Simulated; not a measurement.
# CdSe: how the gap follows the volume

CdSe (space group F4̄3m, No. 216); a = 6.086 Å. The volume was set and the cell shape and atoms relaxed; bands by Quantum ESPRESSO with PBEsol. The gap is that between the band edges, searched over the whole zone.

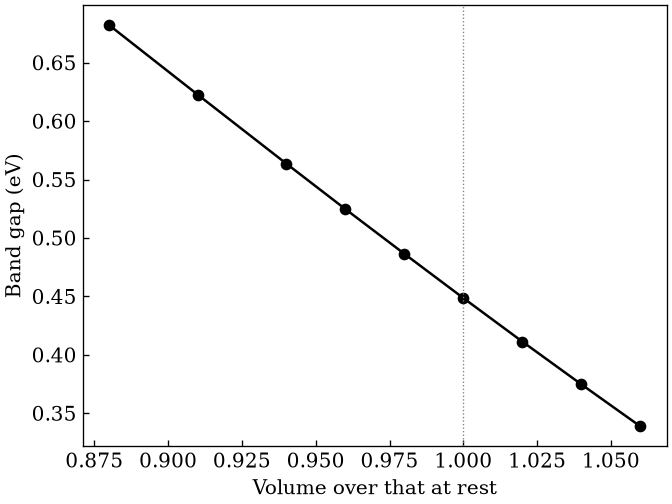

Around the cell at rest the gap narrows as the crystal expands: dE_g/d(ln V) is −1.9 eV, or 36 meV/GPa. The gap is direct, at Γ, at every volume shown. Gaps from PBEsol tend to fall short of measured ones. The runs have no spin–orbit coupling. CdSe usually takes another structure.

Unless a measurement is named, the values are calculated.

Wall times in the study that this comes from, which may hold more runs than are used here (Quantum ESPRESSO's pw.x, PBEsol, CdSe, 2 atoms, cutoff 40 Ry), all on 4 MPI ranks of Arm Neoverse V2, shared host:

| run | k-mesh | dense mesh | runs | wall time |
| --- | --- | --- | --- | --- |
| SCF | 6×6×6 | – | 1 | 3.1 s |
| cell relaxation | 8×8×8 | – | 1 | 25 s |
| SCF | 8×8×8 | – | 10 | 3.7 to 6.5 s each |
| states at fixed density | 14×14×14 | 14×14×14 | 9 | 8.7 to 16 s each |
| bands at fixed density | – | – | 18 | 4.7 to 17 s each |

Each time is that of one step. Some steps read the files of earlier runs, which need not all be listed here.

[This study's Quantum ESPRESSO runs used version 7.5.]
